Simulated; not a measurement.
# Relaxation around a Se vacancy in ZnSe

A Se vacancy in ZnSe, a crystal with space group F4̄3m: charge state −1, in a supercell of 53 atoms whose total spin moment was set to 1 μB. The atoms were relaxed with r²SCAN.

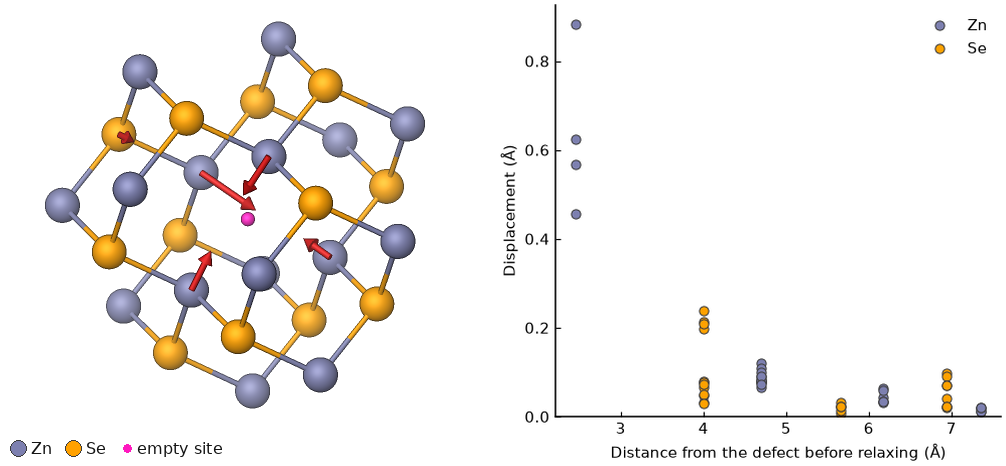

Left: the surroundings of the defect before relaxing, with arrows 2 times as long as the displacements. Right: how far each atom moves.

The nearest neighbours of the empty site are four Zn. Their distance from it shrinks from 2.45 to 1.97 Å on average. They don't all do so alike: afterwards they lie between 1.76 and 2.16 Å away. The largest displacement is 0.88 Å; beyond 6.0 Å, half the shortest distance between a defect and its periodic image, no atom moves by more than 0.10 Å.

The run (relaxation of atoms, r2SCAN, spin-polarised, Zn27Se26, 53 atoms, charge -1, k-mesh 1×1×1, cutoff 500 eV) took 44 s on 1 × NVIDIA H100 80GB HBM3 with 6 threads of AMD EPYC 7R13 (Zen 3), shared host.
